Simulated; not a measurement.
**SiC (Moissanite 3C): what the settings do to the optical spectrum**

Settings are changed, step by step, from a base run on SiC (Moissanite 3C).

Method: DFT, PBE, plane-wave PAW, default files, scalar-relativistic, independent-particle optical response without local fields.

The experiments to compare with:

“Infrared properties of SiC particles” (1999, arxiv:astro-ph/9903031) quotes from earlier work for SiC, 3C (beta, cubic zinc blende) (literature average; scatter up to 0.2): ε∞ (high-frequency dielectric constant) 6.49 [average of published experimental values; polytype label garbled in the row, 3C inferred …].

## Step 1: Starting point

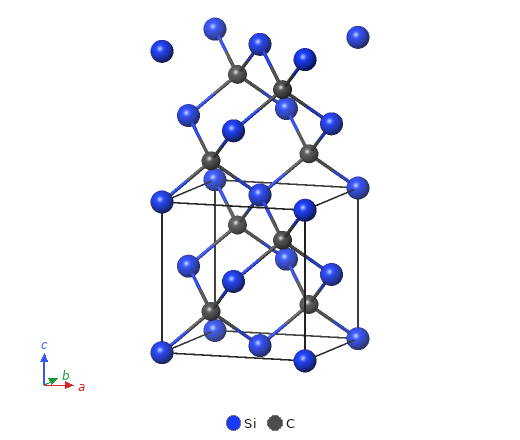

Start, viewed slightly off an axis; silicon blue, carbon dark grey. 1×1×2 cells are drawn. This picture shows the conventional cell, with its axes. Bonds to atoms that aren't drawn are left out. Some periodic images of atoms are drawn too.

Structure file:

```cif
data_structure
_symmetry_space_group_name_H-M 'P 1'
_symmetry_Int_Tables_number 1
_cell_length_a 3.0816
_cell_length_b 3.0816
_cell_length_c 3.0816
_cell_angle_alpha 60.000
_cell_angle_beta 60.000
_cell_angle_gamma 60.000
_cell_volume 20.69
loop_
_atom_site_label
_atom_site_type_symbol
_atom_site_fract_x
_atom_site_fract_y
_atom_site_fract_z
_atom_site_occupancy
Si1 Si 0.00000 0.00000 0.00000 1
C2 C 0.75000 0.75000 0.75000 1
```

## Step 2: Spectrum

With the density converged, the vertical transitions are summed over the zone.

Contents of input.yaml:

```yaml
crystal:
  lattice:
    - [0.0, 2.179, 2.179]
    - [2.179, 0.0, 2.179]
    - [2.179, 2.179, 0.0]
  atoms:
    - { symbol: Si, position: [0.0, 0.0, 0.0] }
    - { symbol: C, position: [0.75, 0.75, 0.75] }
kpoints:
  mp_grid: { grid: [9, 9, 9] }
scf:
  occupations: { method: fixed }
hamiltonian:
  xc: pbe
  pseudopotentials: { kind: paw }
output:
  optics:
    e_range: [0, 14]
    de: 0.05
    sigma: 0.1
    nscf_kmesh: { grid: [10, 10, 10] }
    bands: { spectra_wanted_up_to: 14 }
```

Started as:

```console
> dft run input.yaml --threads 4 --pin off --max-ram 8192MiB --backend cpu --events-out ev --progress --plain --runs-dir out
```

Numbers of over 12 decimals in the logs are rounded to 6 here.

The log of the run:

```text
[...]
Crystal: 2 atoms, lattice volume = 20.692 Å³
Basis set: ecut = 420 eV, 411 PW (Γ)
Bands: 8, of which v1, the nominal top of the filled ones, is band 4 counted from 1 (3 counted from 0)
[...]
Space group: F-43m (ITA 216), of the structure as read, at distance tolerance 2.7e-5 Å
k-points: 35 of 729 (time reversal used)
[...]
preconditioner: auto → none  [insulator: Δε(μ)=1.481 eV  Ē_g=14.040 eV  n_scr=0 (ndim 8)  ℏωp=23.1 eV  f_vac=0.000  ε∞_Penn≈3.7]
[...]
SCF 1 converged in 7 iterations: F = -887.156686 eV  dr2 = 2.98e-13
[...]
SCF converged after 7 iterations
Free energy (F): -887.156686 eV
[...]
Fermi energy:    9.479876 eV
[...]
(head of the table of spectra)
# eps_inf(xx yy zz) = 7.194957 7.194957 7.194957
# eps_inf_bands = all
# eps_inf_summed_bands(xx yy zz) = 7.153853 7.153853 7.153853
# eps_inf_completed(xx yy zz) = 7.194957 7.194957 7.194957
# k_sum = mesh_cells
# eps2_relative_error = 0.0013
# eps_inf_relative_error = 0.0040
# f_sum_n_eff(xx yy zz) = 6.563913 6.563913 6.563913 of n_electrons = 8.000000
# f_sum_n_eff_momentum_only(xx yy zz) = 7.759223 7.759223 7.759223
# n_bands = 13
# n_bands_set_by = photon_energy
# valid_up_to_ev = 16.950084
# evaluated_top_ev = 37.650000
# all_electron_strengths = true
# band_completion = completed
# lanczos_steps = 6
# wanted_up_to_ev = 14.000000
# change_inside_cells = 0.0002 (estimated)
```

It took 2.7 s on 4 threads of Intel Xeon at 2.70GHz, shared host; peak memory 0.45 GiB; 8.2 s of CPU time.

Numbers from this step:

| Item | Value |
| --- | --- |
| electronic dielectric constant ε∞, mean over x, y and z (by symmetry where fewer were run) | 7.195 |
| absorption onset, first axis (α over 10⁴ cm⁻¹, or the direct gap if that lies higher) | 4.545 eV |
| main peak of Im epsilon, first axis | 6.871 eV |
| least direct gap on the mesh | 4.545 eV |
| bands summed | 13 |
| spectra valid up to | 16.95 eV |
| program's estimate of the k-sum error in Im epsilon | 0.13 % |
| electrons in the f-sum | 6.564 |

The Im ε, any direction has structure finer than the step of the table below, so its rows give means over 1 eV, whole bins alone (the curve runs from 0 to 14 eV). Peaks (eV: height): 6.8: 27.4, 8.2: 16.9.

The Im ε, any direction by photon energy; means over each step:

```csv
photon energy (eV),"Im ε, any direction"
3,0
4,0.00899
5,3.15
6,10.9
7,20.0
8,12.5
9,10.3
10,5.93
11,3.59
12,2.66
13,1.91
```

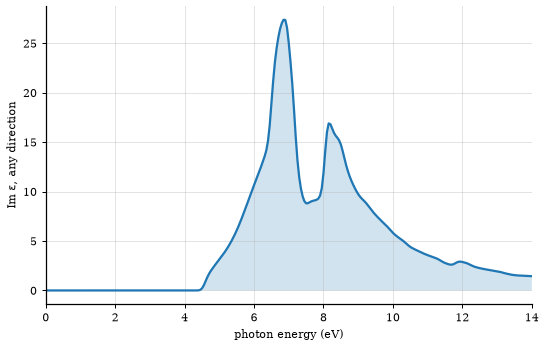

Im ε, any direction, plotted against photon energy.

## Step 3: Scissors of 0.4 eV

The gap is opened by hand; the transitions move up and the static response falls.

Edit input.yaml of step 2 so:

```diff
@@ -20,2 +20,3 @@
     sigma: 0.1
+    scissors: 0.4
     nscf_kmesh: { grid: [10, 10, 10] }
```

The log of the run:

```text
[...]
Crystal: 2 atoms, lattice volume = 20.692 Å³
Basis set: ecut = 420 eV, 411 PW (Γ)
Bands: 8, of which v1, the nominal top of the filled ones, is band 4 counted from 1 (3 counted from 0)
[...]
k-points: 35 of 729 (time reversal used)
[...]
SCF 1 converged in 7 iterations: F = -887.156686 eV  dr2 = 2.98e-13
[...]
SCF converged after 7 iterations
Free energy (F): -887.156686 eV
[...]
Fermi energy:    9.479876 eV
[...]
(head of the table of spectra)
# eps_inf(xx yy zz) = 6.881565 6.881565 6.881565
# eps_inf_bands = all
# eps_inf_summed_bands(xx yy zz) = 6.840884 6.840884 6.840884
# eps_inf_completed(xx yy zz) = 6.881565 6.881565 6.881565
# k_sum = mesh_cells
# eps2_relative_error = 0.0013
# eps_inf_relative_error = 0.0040
# f_sum_n_eff(xx yy zz) = 6.563913 6.563913 6.563913 of n_electrons = 8.000000
# f_sum_n_eff_momentum_only(xx yy zz) = 7.759223 7.759223 7.759223
# n_bands = 13
# n_bands_set_by = photon_energy
# valid_up_to_ev = 17.350084
# evaluated_top_ev = 38.050000
# all_electron_strengths = true
# band_completion = completed
# lanczos_steps = 6
# wanted_up_to_ev = 14.000000
# change_inside_cells = 0.0002 (estimated)
```

Elapsed: 3.1 s, on 4 threads; peak memory 0.44 GiB; 9.9 s of CPU time.

Read-outs, printed or worked out from the files:

- electronic dielectric constant ε∞, mean over x, y and z (by symmetry where fewer were run): 6.882
- absorption onset, first axis (α over 10⁴ cm⁻¹, or the direct gap if that lies higher): 4.945 eV
- main peak of Im epsilon, first axis: 7.271 eV
- least direct gap on the mesh: 4.945 eV
- spectra valid up to: 17.35 eV

The Im ε has structure finer than the step of the table below, so its rows give means over 1 eV, whole bins alone (the curve runs from 0 to 14 eV). Peaks (eV: height): base run 6.8: 27.4, 8.2: 16.9; scissors of 0.4 eV 7.2: 27.4, 8.6: 16.9.

The runs together. The Im ε by photon energy; means over each step:

```csv
photon energy (eV),base run,scissors of 0.4 eV
3,0,0
4,0.00899,0
5,3.15,1.26
6,10.9,7.16
7,20.0,20.5
8,12.5,11.2
9,10.3,13.3
10,5.93,7.34
11,3.59,4.32
12,2.66,2.92
13,1.91,2.24
```

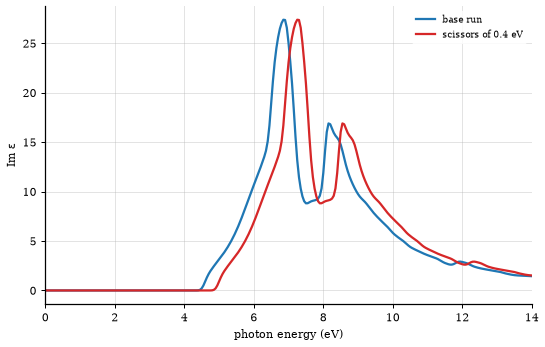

Im ε, plotted against photon energy.

ε∞ goes from 7.19 to 6.88, the least direct gap goes from 4.55 to 4.95 eV, the onset goes from 4.55 to 4.95 eV and the main peak goes from 6.87 to 7.27 eV, at about the same cost.

## Step 4: Scissors of 0.8 eV

A scissors shift moves all empty bands up rigidly, as a cheap stand-in for the quasiparticle correction.

Edit input.yaml of step 3 so:

```diff
@@ -20,3 +20,3 @@
     sigma: 0.1
-    scissors: 0.4
+    scissors: 0.8
     nscf_kmesh: { grid: [10, 10, 10] }
```

The log of the run:

```text
[...]
Crystal: 2 atoms, lattice volume = 20.692 Å³
Basis set: ecut = 420 eV, 411 PW (Γ)
Bands: 8, of which v1, the nominal top of the filled ones, is band 4 counted from 1 (3 counted from 0)
[...]
k-points: 35 of 729 (time reversal used)
[...]
SCF 1 converged in 7 iterations: F = -887.156686 eV  dr2 = 2.98e-13
[...]
SCF converged after 7 iterations
Free energy (F): -887.156686 eV
[...]
Fermi energy:    9.479876 eV
[...]
(head of the table of spectra)
# eps_inf(xx yy zz) = 6.600044 6.600044 6.600044
# eps_inf_bands = all
# eps_inf_summed_bands(xx yy zz) = 6.559617 6.559617 6.559617
# eps_inf_completed(xx yy zz) = 6.600044 6.600044 6.600044
# k_sum = mesh_cells
# eps2_relative_error = 0.0013
# eps_inf_relative_error = 0.0044
# f_sum_n_eff(xx yy zz) = 6.563913 6.563913 6.563913 of n_electrons = 8.000000
# f_sum_n_eff_momentum_only(xx yy zz) = 7.759223 7.759223 7.759223
# n_bands = 13
# n_bands_set_by = photon_energy
# valid_up_to_ev = 17.750084
# evaluated_top_ev = 38.450000
# all_electron_strengths = true
# band_completion = completed
# lanczos_steps = 5
# wanted_up_to_ev = 14.000000
# change_inside_cells = 0.0001 (estimated)
```

Run time: 3.2 s. Hardware: 4 threads; peak memory 0.45 GiB; 10 s of CPU time.

This step gave:

```
electronic dielectric constant ε∞, mean over x, y and z (by symmetry where fewer were run) : 6.600
absorption onset, first axis (α over 10⁴ cm⁻¹, or the direct gap if that lies higher)      : 5.345 eV
main peak of Im epsilon, first axis                                                        : 7.671 eV
least direct gap on the mesh                                                               : 5.345 eV
spectra valid up to                                                                        : 17.75 eV
```

The Im ε has structure finer than the step of the table below, so its rows give means over 1 eV, whole bins alone (the curve runs from 0 to 14 eV). Peaks (eV: height): base run 6.8: 27.4, 8.2: 16.9; scissors of 0.8 eV 7.7: 27.4, 8.9: 16.9.

The runs together. The Im ε by photon energy; means over each step:

```csv
photon energy (eV),base run,scissors of 0.8 eV
3,0,0
4,0.00899,0
5,3.15,0.192
6,10.9,4.35
7,20.0,14.0
8,12.5,17.2
9,10.3,13.4
10,5.93,9.05
11,3.59,5.32
12,2.66,3.28
13,1.91,2.56
```

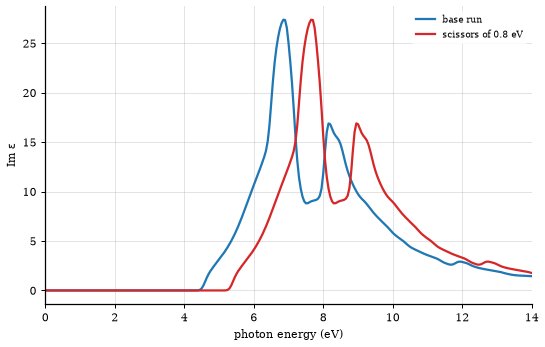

Im ε, plotted against photon energy.

ε∞ goes from 7.19 to 6.60, the least direct gap goes from 4.55 to 5.35 eV, the onset goes from 4.55 to 5.35 eV and the main peak goes from 6.87 to 7.67 eV, at about the same cost.

## Step 5: Scissors of 1.2 eV

Edit input.yaml of step 4 so:

```diff
@@ -20,3 +20,3 @@
     sigma: 0.1
-    scissors: 0.8
+    scissors: 1.2
     nscf_kmesh: { grid: [10, 10, 10] }
```

The log of the run:

```text
[...]
Crystal: 2 atoms, lattice volume = 20.692 Å³
Basis set: ecut = 420 eV, 411 PW (Γ)
Bands: 8, of which v1, the nominal top of the filled ones, is band 4 counted from 1 (3 counted from 0)
[...]
k-points: 35 of 729 (time reversal used)
[...]
SCF 1 converged in 7 iterations: F = -887.156686 eV  dr2 = 2.98e-13
[...]
SCF converged after 7 iterations
Free energy (F): -887.156686 eV
[...]
Fermi energy:    9.479876 eV
[...]
(head of the table of spectra)
# eps_inf(xx yy zz) = 6.345329 6.345329 6.345329
# eps_inf_bands = all
# eps_inf_summed_bands(xx yy zz) = 6.305312 6.305312 6.305312
# eps_inf_completed(xx yy zz) = 6.345329 6.345329 6.345329
# k_sum = mesh_cells
# eps2_relative_error = 0.0013
# eps_inf_relative_error = 0.0044
# f_sum_n_eff(xx yy zz) = 6.563913 6.563913 6.563913 of n_electrons = 8.000000
# f_sum_n_eff_momentum_only(xx yy zz) = 7.759223 7.759223 7.759223
# n_bands = 13
# n_bands_set_by = photon_energy
# valid_up_to_ev = 18.150084
# evaluated_top_ev = 38.850000
# all_electron_strengths = true
# band_completion = completed
# lanczos_steps = 5
# wanted_up_to_ev = 14.000000
# change_inside_cells = 0.0001 (estimated)
```

Elapsed: 3.2 s, on 4 threads; peak memory 0.44 GiB; 10 s of CPU time.

Read-outs, printed or worked out from the files:

```
electronic dielectric constant ε∞, mean over x, y and z (by symmetry where fewer were run) : 6.345
absorption onset, first axis (α over 10⁴ cm⁻¹, or the direct gap if that lies higher)      : 5.745 eV
main peak of Im epsilon, first axis                                                        : 8.071 eV
least direct gap on the mesh                                                               : 5.745 eV
spectra valid up to                                                                        : 18.15 eV
```

The Im ε has structure finer than the step of the table below, so its rows give means over 1 eV, whole bins alone (the curve runs from 0 to 14 eV). Peaks (eV: height): base run 6.8: 27.4, 8.2: 16.9; scissors of 1.2 eV 8.1: 27.4, 9.3: 16.9.

The runs together. The Im ε by photon energy; means over each step:

```csv
photon energy (eV),base run,scissors of 1.2 eV
3,0,0
4,0.00899,0
5,3.15,0
6,10.9,2.09
7,20.0,8.84
8,12.5,21.1
9,10.3,11.3
10,5.93,11.7
11,3.59,6.61
12,2.66,3.93
13,1.91,2.78
```

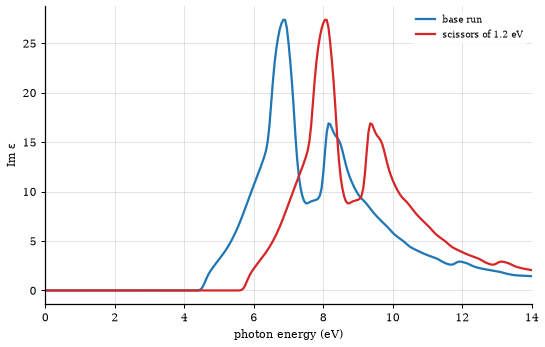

Im ε against photon energy.

ε∞ goes from 7.19 to 6.35, the least direct gap goes from 4.55 to 5.75 eV, the onset goes from 4.55 to 5.75 eV and the main peak goes from 6.87 to 8.07 eV, at about the same cost.

## Step 6: Scissors of 1.6 eV

Edit input.yaml of step 5 so:

```diff
@@ -20,3 +20,3 @@
     sigma: 0.1
-    scissors: 1.2
+    scissors: 1.6
     nscf_kmesh: { grid: [10, 10, 10] }
```

The log of the run:

```text
[...]
Crystal: 2 atoms, lattice volume = 20.692 Å³
Basis set: ecut = 420 eV, 411 PW (Γ)
Bands: 8, of which v1, the nominal top of the filled ones, is band 4 counted from 1 (3 counted from 0)
[...]
k-points: 35 of 729 (time reversal used)
[...]
SCF 1 converged in 7 iterations: F = -887.156686 eV  dr2 = 2.98e-13
[...]
SCF converged after 7 iterations
Free energy (F): -887.156686 eV
[...]
Fermi energy:    9.479876 eV
[...]
(head of the table of spectra)
# eps_inf(xx yy zz) = 6.113743 6.113743 6.113743
# eps_inf_bands = all
# eps_inf_summed_bands(xx yy zz) = 6.065906 6.065906 6.065906
# eps_inf_completed(xx yy zz) = 6.113743 6.113743 6.113743
# k_sum = mesh_cells
# eps2_relative_error = 0.0013
# eps_inf_relative_error = 0.0047
# f_sum_n_eff(xx yy zz) = 6.467654 6.467654 6.467654 of n_electrons = 8.000000
# f_sum_n_eff_momentum_only(xx yy zz) = 7.684463 7.684463 7.684463
# n_bands = 12
# n_bands_set_by = photon_energy
# valid_up_to_ev = 18.549555
# evaluated_top_ev = 38.200000
# all_electron_strengths = true
# band_completion = completed
# lanczos_steps = 5
# wanted_up_to_ev = 14.000000
# change_inside_cells = 0.0001 (estimated)
```

Wall time 3.1 s (4 threads); peak memory 0.44 GiB.

Numbers from this step:

- electronic dielectric constant ε∞, mean over x, y and z (by symmetry where fewer were run): 6.114
- absorption onset, first axis (α over 10⁴ cm⁻¹, or the direct gap if that lies higher): 6.145 eV
- main peak of Im epsilon, first axis: 8.472 eV
- least direct gap on the mesh: 6.145 eV
- bands summed: 12
- spectra valid up to: 18.55 eV
- electrons in the f-sum: 6.468

The Im ε has structure finer than the step of the table below, so its rows give means over 1 eV, whole bins alone (the curve runs from 0 to 14 eV). Peaks (eV: height): base run 6.8: 27.4, 8.2: 16.9; scissors of 1.6 eV 8.4: 27.4, 9.8: 16.9.

The runs together. Im ε against photon energy; means over each step:

```csv
photon energy (eV),base run,scissors of 1.6 eV
3,0,0
4,0.00899,0
5,3.15,0
6,10.9,0.632
7,20.0,5.66
8,12.5,17.7
9,10.3,13.7
10,5.93,13.8
11,3.59,8.13
12,2.66,4.78
13,1.91,3.06
```

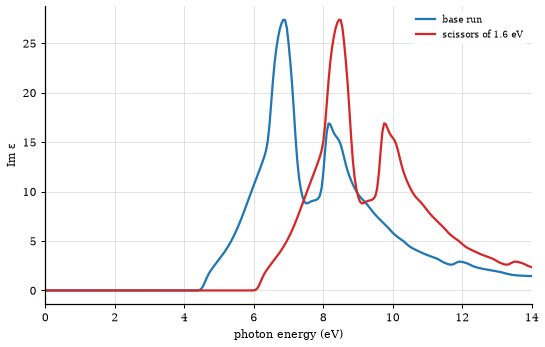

Im ε against photon energy.

ε∞ goes from 7.19 to 6.11, the least direct gap goes from 4.55 to 6.15 eV, the onset goes from 4.55 to 6.15 eV and the main peak goes from 6.87 to 8.47 eV, at about the same cost.

## Step 7: Scissors of 2 eV

Edit input.yaml of step 6 so:

```diff
@@ -20,3 +20,3 @@
     sigma: 0.1
-    scissors: 1.6
+    scissors: 2.0
     nscf_kmesh: { grid: [10, 10, 10] }
```

The log of the run:

```text
[...]
Crystal: 2 atoms, lattice volume = 20.692 Å³
Basis set: ecut = 420 eV, 411 PW (Γ)
Bands: 8, of which v1, the nominal top of the filled ones, is band 4 counted from 1 (3 counted from 0)
[...]
k-points: 35 of 729 (time reversal used)
[...]
SCF 1 converged in 7 iterations: F = -887.156686 eV  dr2 = 2.98e-13
[...]
SCF converged after 7 iterations
Free energy (F): -887.156686 eV
[...]
Fermi energy:    9.479876 eV
[...]
(head of the table of spectra)
# eps_inf(xx yy zz) = 5.902223 5.902223 5.902223
# eps_inf_bands = all
# eps_inf_summed_bands(xx yy zz) = 5.854897 5.854897 5.854897
# eps_inf_completed(xx yy zz) = 5.902223 5.902223 5.902223
# k_sum = mesh_cells
# eps2_relative_error = 0.0013
# eps_inf_relative_error = 0.0047
# f_sum_n_eff(xx yy zz) = 6.467654 6.467654 6.467654 of n_electrons = 8.000000
# f_sum_n_eff_momentum_only(xx yy zz) = 7.684463 7.684463 7.684463
# n_bands = 12
# n_bands_set_by = photon_energy
# valid_up_to_ev = 18.949555
# evaluated_top_ev = 38.600000
# all_electron_strengths = true
# band_completion = completed
# lanczos_steps = 5
# wanted_up_to_ev = 14.000000
# change_inside_cells = 0.0001 (estimated)
```

Wall time 2.9 s (4 threads); peak memory 0.44 GiB; 9.6 s of CPU time.

Numbers from this step:

* electronic dielectric constant ε∞, mean over x, y and z (by symmetry where fewer were run): 5.902
* absorption onset, first axis (α over 10⁴ cm⁻¹, or the direct gap if that lies higher): 6.545 eV
* main peak of Im epsilon, first axis: 8.872 eV
* least direct gap on the mesh: 6.545 eV
* spectra valid up to: 18.95 eV

The Im ε has structure finer than the step of the table below, so its rows give means over 1 eV, whole bins alone (the curve runs from 0 to 14 eV). Peaks (eV: height): base run 6.8: 27.4, 8.2: 16.9; scissors of 2 eV 8.8: 27.4, 10.2: 16.9.

The runs together. Table of Im ε by photon energy; means over each step:

```csv
photon energy (eV),base run,scissors of 2 eV
3,0,0
4,0.00899,0
5,3.15,0
6,10.9,0.00898
7,20.0,3.15
8,12.5,10.9
9,10.3,20.0
10,5.93,12.5
11,3.59,10.3
12,2.66,5.93
13,1.91,3.59
```

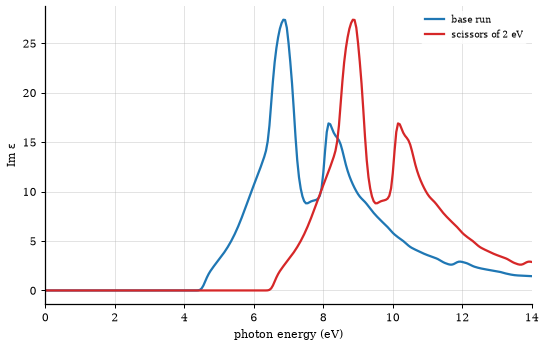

Im ε, plotted against photon energy.

ε∞ goes from 7.19 to 5.90, the least direct gap goes from 4.55 to 6.55 eV, the onset goes from 4.55 to 6.55 eV and the main peak goes from 6.87 to 8.87 eV, at about the same cost.

## Step 8: Runs side by side

Times are for 4 threads of Intel Xeon at 2.70GHz, shared host. Results by setting:

```csv
no.,run,"electronic dielectric constant ε∞, mean over x, y and z (by symmetry where fewer were run)","absorption onset, first axis (α over 10⁴ cm⁻¹, or the direct gap if that lies higher) (eV)","main peak of Im epsilon, first axis (eV)",time,memory (GiB)
1,spectrum,7.195,4.545,6.871,2.7 s,0.45
2,scissors of 0.4 eV,6.882,4.945,7.271,3.1 s,0.44
3,scissors of 0.8 eV,6.600,5.345,7.671,3.2 s,0.45
4,scissors of 1.2 eV,6.345,5.745,8.071,3.2 s,0.44
5,scissors of 1.6 eV,6.114,6.145,8.472,3.1 s,0.44
6,scissors of 2 eV,5.902,6.545,8.872,2.9 s,0.44
```

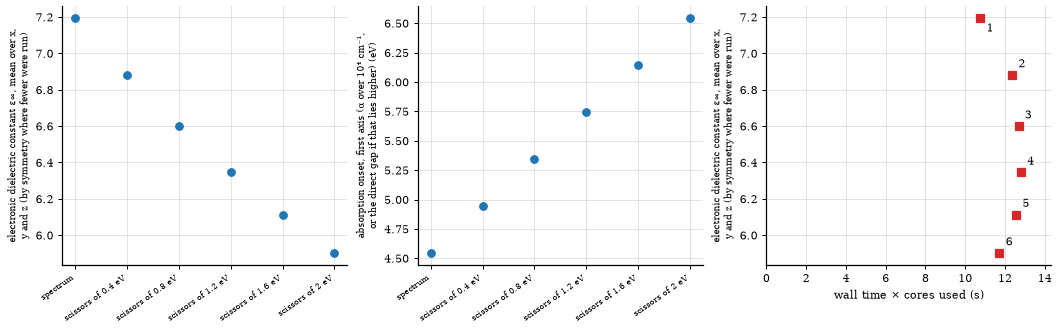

The series as plots; the last panel sets the first result against cost, with the runs numbered as in the table.

## Step 9: What came out

| Property | Result |
| --- | --- |
| electronic dielectric constant ε∞, mean over x, y and z (by symmetry where fewer were run) (independent particles) | 7.19 |
| absorption onset, first axis (α over 10⁴ cm⁻¹, or the direct gap if that lies higher) | 4.55 eV |
| main peak of Im epsilon, first axis | 6.87 eV |

ε∞ moves most in “scissors of 2 eV” (-18 %), “scissors of 1.6 eV” (-15 %) and “scissors of 1.2 eV” (-12 %). Lines 0.1 eV wide carry a tail of absorption under the direct gap, past the threshold already at 4.48 eV. Across the runs of step 8 the electronic dielectric constant ε∞, mean over x, y and z (by symmetry where fewer were run) runs from 5.90 (scissors of 2 eV) to 7.19 (spectrum). Excitons and phonon-assisted transitions are missing, and so are local fields; PBE gaps are as a rule too small, which pulls the onset down and ε∞ up. In the base run ε includes the program's bounded estimate of what the bands above those summed add.

Computed beside measured:

```
               quantity  measured  PBE, no local fields
ε∞ (mean of the tensor)      6.49        7.19 (+10.9 %)
```

Measured values from arxiv:astro-ph/9903031 (1999).

Verdict: The ε∞ is off by +10.9 %: fair agreement. The grades are ours: good and fair within 7 and 18 % for the ε∞. No cell relaxation is part of this session.

[Logs are printed without paths, hosts, clocks, repeated set-up lines and the standing remarks that a program may print on its own settings, such as how far it seeks lower states.]

[Hosts, paths, dates, database ids (printed as entryN), source tags and the programs' standing remarks are cut or masked in the printed files.]
